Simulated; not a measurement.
# Infrared lines of BP

BP (space group P6₃mc, No. 186), a = 3.158 Å and c = 5.241 Å. Zone-centre modes computed with LDA by linear response (a plane-wave cutoff of 420 eV and 12 × 12 × 6 k-points), at the computed lattice constants. Each line is drawn with a width of 10 cm⁻¹, chosen for the plot; the lines are those of transverse modes, and the longitudinal ones of polar modes lie higher.

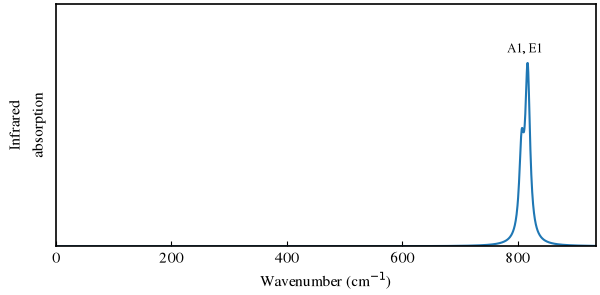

## Questions

1. At which wavenumber is the strongest infrared line?
2. How many lines does the infrared spectrum show, counting those above 3 % of the strongest?

## Answers

1. 817.4 cm⁻¹.
2. Two, although there are 9 optical modes at the zone centre.

```
frequency (cm⁻¹)  modes  infrared (strongest = 100)
           213.5      2                           0
           519.3      1                           0
           774.7      1                           0
           779.5      2                           0
           806.9      1                          51
           817.4      2                         100
```

BP normally takes another structure (F4̄3m).

The run (DFPT phonons, LDA, BP, 4 atoms, k-mesh 12×12×6, cutoff 420 eV) took 61 s on 2 threads of Intel Xeon Platinum 8259CL at 2.50GHz (Skylake/Cascade Lake), shared host.
